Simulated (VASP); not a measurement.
# Native point defects of MoS2, part 19 of 23

Aim: formation energies of the vacancies and antisites of MoS2, in the two limits of its composition. The start is a cell from a database of measured crystal structures.

VASP 6.6.1, plane waves and PAW; the level of theory is named at each step.

So far. Step 24 (Going on with the relaxation, spin collinear, charge 2): Levels at the Fermi energy are partly filled: the carrier is shared among close levels or spread over a band.

The database entry behind the starting cell differs from later determinations by our own check (about 0.3 % long), so it need not match the best structure at ambient conditions.

### Step 25. One level near or in the gap, 54 atoms, charge 2, defect Mo on the S site

Level of this step: PBE, spin-polarised, with small moments to start from; plane waves and PAW (Mo, S) (VASP).

Input file INCAR:

```
SYSTEM = Mo19S35
PREC = Normal
ENCUT = 300
EDIFF = 1E-05
NELM = 120
ISMEAR = 0
SIGMA = 0.05
LREAL = Auto
ALGO = Fast
GGA = PE
NELECT = 322
NBANDS = 200
ISPIN = 2
MAGMOM = 0 0 0 0 0 0 0 0 0 0.6 0 0.6 0.6 0 0 0 0 0 0.6 0 0 0 0 0 0 0 0 0 0 0 0 0 0 0 0 0 0 0 0 0 0 0 0 0 0 0 0 0 0 0 0 0 0 0
LASPH = .TRUE.
LMAXMIX = 4
LWAVE = .FALSE.
LCHARG = .FALSE.
ISYM = 0
ISTART = 1
LPARD = .TRUE.
IBAND = 166
KPUSE = 1
LSEPB = .FALSE.
LSEPK = .FALSE.
```

Input file POSCAR:

```
Mo19S35
1.0
    9.5509891260      0.0000000000      0.0000000000
   -4.7754945630      8.2713992145      0.0000000000
    0.0000000000      0.0000000000     13.7636035293
Mo S
19 35
Direct
    0.2219659809      0.1123514964      0.7332891130
    0.2223122067      0.4451587794      0.7321364333
    0.2225785832      0.7786114768      0.7316219392
    0.5553422152      0.1114649564      0.7320910260
    0.5553120294      0.4453394079      0.7315780291
    0.5556347676      0.7782491501      0.7319387071
    0.8885719924      0.1113646035      0.7322803715
    0.8885657997      0.4452669169      0.7322740408
    0.8888753400      0.7789006690      0.7311239583
    0.1152091190      0.2164176383      0.2703723241
    0.1076224678      0.5547880386      0.2695090646
    0.1090881318      0.8860347778      0.2581026771
    0.4458259207      0.2252124340      0.2605285448
    0.4415937695      0.5573437395      0.2669592927
    0.4426502046      0.8901954818      0.2671680374
    0.7762728465      0.2249679647      0.2703971541
    0.7772205135      0.5578775286      0.2663279627
    0.7762496555      0.8927812380      0.2668803149
    0.2607439805      0.0576340404      0.4024128683
    0.2220652996      0.4401768794      0.3821901544
    0.2247149631      0.7861009034      0.3854416495
    0.5406298720      0.1074495542      0.3871479260
    0.5494355522      0.4429363654      0.3781571640
    0.5544988981      0.7795192383      0.3800318901
    0.8917059412      0.1113645546      0.3824502769
    0.8859823290      0.4471995451      0.3825761514
    0.8944254402      0.7882339436      0.3780042031
    0.1105052110      0.2232996091      0.8462152121
    0.1112290945      0.5566414635      0.8455537469
    0.1104807218      0.8888030144      0.8451524726
    0.4450118058      0.2235287566      0.8456879470
    0.4446549408      0.5561647763      0.8455548663
    0.4442663272      0.8891691405      0.8454877461
    0.7774075116      0.2226642157      0.8457925168
    0.7775214530      0.5571370794      0.8451563277
    0.7777871966      0.8888541733      0.8454468912
    0.2218169737      0.1123164378      0.1491588561
    0.2158659521      0.4390179332      0.1566330302
    0.2230669282      0.7720457790      0.1511238116
    0.5589734895      0.1114856512      0.1525704580
    0.5559222259      0.4526388009      0.1502590283
    0.5534879201      0.7803394113      0.1534775176
    0.8924359779      0.1177886357      0.1567869158
    0.8876475436      0.4438084578      0.1554066071
    0.8803763495      0.7780413597      0.1495625128
    0.1112381842      0.2223978258      0.6192724274
    0.1107677014      0.5557842893      0.6191078704
    0.1140751336      0.8932939115      0.6180158687
    0.4418427039      0.2210788108      0.6187582960
    0.4439669722      0.5562749148      0.6187773927
    0.4447491580      0.8894711606      0.6189775645
    0.7777805219      0.2228825834      0.6192856652
    0.7777211794      0.5560862001      0.6186945746
    0.7774788029      0.8899465167      0.6186751220
```

Input file KPOINTS:

```
Automatic mesh
0
Gamma
2 2 1
0 0 0
```

Potentials, in the order of the species: Mo and S (PBE family, release 64).

The WAVECAR or CHGCAR of an earlier step is read.

Command:

```sh
mpirun -np 8 vasp_std
```

What it wrote:

```text
[banner, memory and clock lines left out]
[...]
|                                                                             |
|           W    W    AA    RRRRR   N    N  II  N    N   GGGG   !!!           |
|           W    W   A  A   R    R  NN   N  II  NN   N  G    G  !!!           |
|           W    W  A    A  R    R  N N  N  II  N N  N  G       !!!           |
|           W WW W  AAAAAA  RRRRR   N  N N  II  N  N N  G  GGG   !            |
|           WW  WW  A    A  R   R   N   NN  II  N   NN  G    G                |
|           W    W  A    A  R    R  N    N  II  N    N   GGGG   !!!           |
|                                                                             |
|     For optimal performance we recommend to set                             |
|       NCORE = 2 up to number-of-cores-per-socket                            |
|     NCORE specifies how many cores store one orbital (NPAR=cpu/NCORE).      |
|     This setting can greatly improve the performance of VASP for DFT.       |
|     The default, NCORE=1 might be grossly inefficient on modern             |
|     multi-core architectures or massively parallel machines. Do your        |
|     Unfortunately you need to use the default for GW and RPA                |
|     calculations (for HF NCORE is supported but not extensively tested      |
|     yet).                                                                   |
|                                                                             |

NBMOD is set to   1
Selected bands:   166
Selected     1 kpoints to calculate charge density.
Selected k-points:     1
Calculating partial charge density only with a part of the kpoint set.
This may change the weights of the k-points.
So I hope you know, what you are doing.
k-point no.    1; bands inside the range    1
 166
Finished calculating partial charge density.
VASP will stop now.

[... 3 parts as in an earlier step ...]
```

Run time: 3.8 s. Hardware: 8 MPI ranks of Intel Xeon 6975P-C (Granite Rapids), shared host.

OUTCAR, selected parts (step 25):

```text
[... 2 parts as in an earlier step ...]
```

### Step 26. Energies of this defect, 54 atoms, defect substitution, element S

This step: point defect, PBE; plane waves and PAW (VASP 6.6.1).

No new run; the numbers come from the runs before.

The formation energy is the energy of the relaxed defect cell less that of the perfect cell, with each removed atom booked to its reference and each added atom taken from it. For charge q, q times the Fermi level (the perfect cell's valence-band top plus E_F) and an image-charge term are added.

References, in eV an atom: Mo -10.960 (crystal Im-3m) and S -4.119 (S8 molecule). They were run at the supercell's cutoff and functional, without U, and count each element from its own phase.

Atoms lie up to 1.17 Å apart between the charge states, so these are different structures, and each may be only a local minimum.

By charge state:

```
charge  formation energy, Fermi level at the valence-band top (eV)  of which image charge (eV)  shift of the far core potentials (eV)  moment (μB)  largest move from the displaced start (Å)
     0                                                       5.008                       0.000                                 -0.153         2.00                                       0.57
    +2                                                       4.919                       0.491                                  0.238         0.42                                       0.88
```

The image-charge term is the point-charge Madelung energy over a dielectric constant of 10.59 (electrons and ions), scaled by 1 − (1 − 1/ε)/3. The potential shift aligns the single-particle levels and is not added to the energies; levels within 0.4 eV of an edge, or in cells whose shift exceeds 0.2 eV, are left out, since at this cell size they may be band states; some may be the defect's own. The shift reaches 0.24 eV here; since it is left out, levels between charges can be wrong by as much, and with them the order of the charges.

Levels between neighbouring charges run, above the valence-band top: (+2/0) at 0.04 eV. The gap of the perfect cell on its mesh is 1.34 eV; a level outside it means that one of its two charges is never the lower one for a Fermi level in the gap. Charges between those run are missing, so a level across them need not be a real transition.

### Step 27. The defect cell, 54 atoms, charge 0, defect S on the Mo site

This step: PBE, no spin polarisation; plane waves and PAW (S, Mo) (VASP 6.6.1).

System of this step: Mo17S37. The cell holds 54 atoms: 37 S and 17 Mo. Its edges and angles: a = 9.551 Å, b = 9.551 Å, c = 13.764 Å, α = 90.0°, β = 90.0°, γ = 120.0°. It derives from MoS2. Nearest the centre at fractional (0.222, 0.111, 0.750): S1 at 0.02 Å, S29 at 2.39 Å, S31 at 2.40 Å, S11 at 2.40 Å, S14 at 2.42 Å, S32 at 2.45 Å, S13 at 2.46 Å, Mo41 at 3.14 Å.

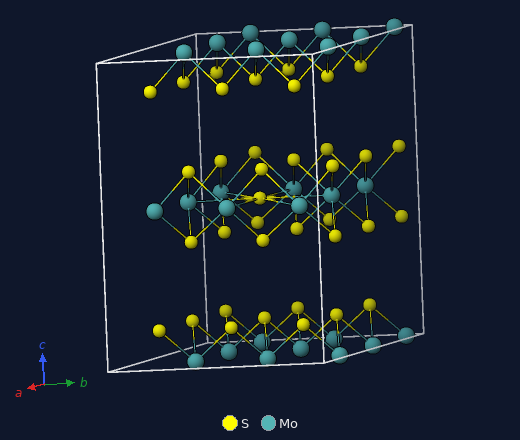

The cell of this step (sulfur yellow, molybdenum teal). Some periodic images of atoms are drawn too.

Input file INCAR:

```
SYSTEM = Mo17S37
PREC = Normal
ENCUT = 300
EDIFF = 1E-05
NELM = 120
ISMEAR = 0
SIGMA = 0.05
LREAL = Auto
ALGO = Fast
GGA = PE
NBANDS = 200
LASPH = .TRUE.
LORBIT = 11
LWAVE = True
LCHARG = .TRUE.
NCORE = 8
IBRION = 2
NSW = 50
ISIF = 2
EDIFFG = -0.03
POTIM = 0.4
MAXMIX = 40
ISYM = 0
```

Input file POSCAR:

```
Mo17S37
1.0
    9.5509891260      0.0000000000      0.0000000000
   -4.7754945630      8.2713992145      0.0000000000
    0.0000000000      0.0000000000     13.7636035293
S Mo
37 17
Direct
    0.2223775800      0.1106319700      0.7513959000
    0.2222222200      0.1111111100      0.3635682000
    0.2222222200      0.4444444400      0.3635682000
    0.2222222200      0.7777777800      0.3635682000
    0.5555555600      0.1111111100      0.3635682000
    0.5555555600      0.4444444400      0.3635682000
    0.5555555600      0.7777777800      0.3635682000
    0.8888888900      0.1111111100      0.3635682000
    0.8888888900      0.4444444400      0.3635682000
    0.8888888900      0.7777777800      0.3635682000
    0.1084375200      0.2208528200      0.8611898700
    0.1111111100      0.5555555600      0.8635682000
    0.1138089100      0.8861519700      0.8672498800
    0.4463969000      0.2279325300      0.8626248700
    0.4444444400      0.5555555600      0.8635682000
    0.4444444400      0.8888888900      0.8635682000
    0.7777777800      0.2222222200      0.8635682000
    0.7777777800      0.5555555600      0.8635682000
    0.7777777800      0.8888888900      0.8635682000
    0.2222222200      0.1111111100      0.1364318000
    0.2222222200      0.4444444400      0.1364318000
    0.2222222200      0.7777777800      0.1364318000
    0.5555555600      0.1111111100      0.1364318000
    0.5555555600      0.4444444400      0.1364318000
    0.5555555600      0.7777777800      0.1364318000
    0.8888888900      0.1111111100      0.1364318000
    0.8888888900      0.4444444400      0.1364318000
    0.8888888900      0.7777777800      0.1364318000
    0.1169265400      0.2273081700      0.6389387700
    0.1111111100      0.5555555600      0.6364318000
    0.1131154000      0.8902353100      0.6372660800
    0.4447968500      0.2209204600      0.6322868800
    0.4444444400      0.5555555600      0.6364318000
    0.4444444400      0.8888888900      0.6364318000
    0.7777777800      0.2222222200      0.6364318000
    0.7777777800      0.5555555600      0.6364318000
    0.7777777800      0.8888888900      0.6364318000
    0.2215802900      0.4425016000      0.7507881500
    0.2280356400      0.7812128000      0.7484661000
    0.5504505300      0.1088505200      0.7500900800
    0.5478557800      0.4436509000      0.7472843400
    0.5555555600      0.7777777800      0.7500000000
    0.8920724100      0.1148922600      0.7497198400
    0.8888888900      0.4444444400      0.7500000000
    0.8918972100      0.7781187600      0.7483794200
    0.1111111100      0.2222222200      0.2500000000
    0.1111111100      0.5555555600      0.2500000000
    0.1111111100      0.8888888900      0.2500000000
    0.4444444400      0.2222222200      0.2500000000
    0.4444444400      0.5555555600      0.2500000000
    0.4444444400      0.8888888900      0.2500000000
    0.7777777800      0.2222222200      0.2500000000
    0.7777777800      0.5555555600      0.2500000000
    0.7777777800      0.8888888900      0.2500000000
```

KPOINTS is that of step 25.

The projector-augmented-wave data sets are S and Mo (PBE family, release 64).

Command:

```sh
mpirun -np 8 vasp_std
```

What it wrote:

```text
[banner, memory and clock lines left out]
running    8 mpi-ranks, on    1 nodes
[...]
[... a notice as in an earlier step ...]

 LDA part: xc-table for (Slater+PW92), standard interpolation
 POSCAR, INCAR and KPOINTS ok, starting setup
[...]
entering main loop
       N       E                     dE             d eps       ncg     rms          rms(c)
DAV:   1     0.136809207541E+04    0.13681E+04   -0.10452E+05  1624   0.916E+02
DAV:   2    -0.256248351835E+03   -0.16243E+04   -0.15503E+04  2008   0.227E+02
DAV:   3    -0.399258323362E+03   -0.14301E+03   -0.14136E+03  2016   0.671E+01
DAV:   4    -0.404971336497E+03   -0.57130E+01   -0.56802E+01  2240   0.140E+01
[...]
RMM:  17    -0.377766555736E+03    0.17854E-04   -0.25820E-04  1756   0.243E-02    0.329E-02
RMM:  18    -0.377766559481E+03   -0.37449E-05   -0.10784E-04  1466   0.132E-02    0.117E-02
RMM:  19    -0.377766561851E+03   -0.23704E-05   -0.22200E-05  1010   0.714E-03
   1 F= -.37776656E+03 E0= -.37776590E+03  d E =-.377767E+03
[... from here on, the cycles between the ionic steps are left out ...]
   2 F= -.37821311E+03 E0= -.37821267E+03  d E =-.446544E+00
   5 F= -.37837204E+03 E0= -.37837203E+03  d E =-.157570E+00
   9 F= -.37838931E+03 E0= -.37838931E+03  d E =-.347280E-02
  13 F= -.37839216E+03 E0= -.37839216E+03  d E =-.130512E-02
  17 F= -.37839791E+03 E0= -.37839791E+03  d E =-.426640E-02
  21 F= -.37816864E+03 E0= -.37816862E+03  d E =0.225011E+00
  25 F= -.37849233E+03 E0= -.37849232E+03  d E =-.281832E-03
  29 F= -.37849482E+03 E0= -.37849482E+03  d E =-.874393E-03
  33 F= -.37853359E+03 E0= -.37853359E+03  d E =-.396448E-01
  37 F= -.37870540E+03 E0= -.37870540E+03  d E =-.211452E+00
  41 F= -.37896493E+03 E0= -.37896493E+03  d E =-.178241E+00
  45 F= -.37909705E+03 E0= -.37909705E+03  d E =-.326105E-01
  49 F= -.37913733E+03 E0= -.37913733E+03  d E =-.921305E-02
  50 F= -.37914050E+03 E0= -.37914050E+03  d E =-.123863E-01
[...]
writing wavefunctions
```

It took 10 min on 8 MPI ranks; peak memory 1.3 GiB.

From OUTCAR (step 27):

```text
 k-point     1 :       0.0000    0.0000    0.0000
  band No.  band energies     occupation
    ...
    158       3.8723      2.00000
    159       3.8748      2.00000
    160       4.1058      2.00000
    161       4.1738      2.00000
    162       4.4070      2.00000
    163       4.8038      0.00000
    164       5.4370      0.00000
    165       5.5444      0.00000
    166       5.5445      0.00000
    167       5.8393      0.00000
    ...

  Total        8.6541976      6.6494904     -1.4031807     -1.3879112      0.0106053      0.0750491
  in kB       12.7519882      9.7980456     -2.0675913     -2.0450916      0.0156269      0.1105851
  external PRESSURE =       6.8274808 kB  Pullay stress =       0.0000000 kB

 POSITION                                       TOTAL-FORCE (eV/Angst)
 -----------------------------------------------------------------------------------
      2.22615      0.56020     10.33063        -0.064424      0.015744     -0.034863
      1.59150      0.91971      5.00625        -0.001690     -0.001553     -0.019120
      0.00081      3.67613      5.00637        -0.000645     -0.002453     -0.017131
     -1.59165      6.43426      5.00580        -0.001081     -0.000268     -0.018155
      4.77600      0.91941      5.00463        -0.002200      0.000827     -0.016543
      3.18426      3.67633      5.00457        -0.000946     -0.001836     -0.017247
      1.59270      6.43397      5.00490         0.001436      0.000024     -0.014990
      7.96038      0.91922      5.00679        -0.000128     -0.000547     -0.017679
      6.36786      3.67627      5.00472        -0.002330     -0.001577     -0.017694
      4.77618      6.43428      5.00605         0.000682      0.001398     -0.019293
     -0.09572      1.89362     11.84542         0.078639     -0.024086      0.054507
     -1.62069      4.61042     11.89642        -0.019722      0.024150      0.010168
     -3.22723      7.29307     11.88152        -0.071022      0.025810      0.059227
      3.21808      1.91538     11.89855        -0.002287      0.016667     -0.021142
[...]
-----------------------------------------------------------------------------------
    total drift:                                0.002662      0.035741      0.021153

  FREE ENERGIE OF THE ION-ELECTRON SYSTEM (eV)
  ---------------------------------------------------
  free  energy   TOTEN  =      -379.1404999274 eV

  energy  without entropy=     -379.1404999253  energy(sigma->0) =     -379.14049993

[... 5 parts as in an earlier step ...]

[... 9 further parts left out ...]
[key lines of the parts left out:]
E-fermi :   4.6051
```

Step by step (22 of 50):

```
step  energy less that of the first step (eV)  largest force (eV/Å)
   1                                   0.0000                2.3341
   3                                  -0.4479                0.8887
   6                                  -0.6185                0.1452
   8                                  -0.6227                0.0699
  10                                  -0.6242                0.0611
  13                                  -0.6256                0.0685
  15                                  -0.6271                0.1240
  17                                  -0.6314                0.2166
  20                                  -0.7222                1.2008
  22                                  -0.7248                1.2246
  24                                  -0.7256                1.2356
  27                                  -0.7268                1.2359
  29                                  -0.7283                1.2373
  31                                  -0.7361                1.2406
  34                                  -0.8069                1.2344
  36                                  -0.9895                1.1374
  38                                  -1.0201                1.1607
  41                                  -1.1984                0.8648
  43                                  -1.2746                0.3021
  45                                  -1.3305                0.2683
  48                                  -1.3616                0.2435
  50                                  -1.3739                0.1235
```

The atoms that moved most (Å):

```
atom      dx      dy      dz  length
  S1   0.631  -0.355  -0.011   0.724
 S29  -0.149   0.026  -0.038   0.156
 S32   0.039   0.093   0.054   0.115
Mo41   0.081   0.057   0.041   0.107
 S13  -0.082  -0.037  -0.055   0.106
 S11  -0.077   0.067  -0.008   0.102
 S31  -0.070  -0.064  -0.015   0.096
Mo39  -0.061  -0.057   0.012   0.084
```

The run used up its steps with a largest force of 0.12 eV/Å at its last finished step, so it is continued.

(Part 19 of 23 ends here.)

[Lines on the potential files, build, host, timing and source positions are cut from VASP's logs without a mark.]

[Logs are printed without paths, hosts, clocks, repeated set-up lines and the standing remarks that a program may print on its own settings, such as how far it seeks lower states.]

[Hosts, paths, dates, database ids (printed as entryN), source tags and the programs' standing remarks are cut or masked in the printed files.]

[Runs that stopped without an error message from VASP are left out.]

[In band tables of VASP the shares of atoms and orbitals are scaled to a sum of 1 inside the atoms' spheres.]
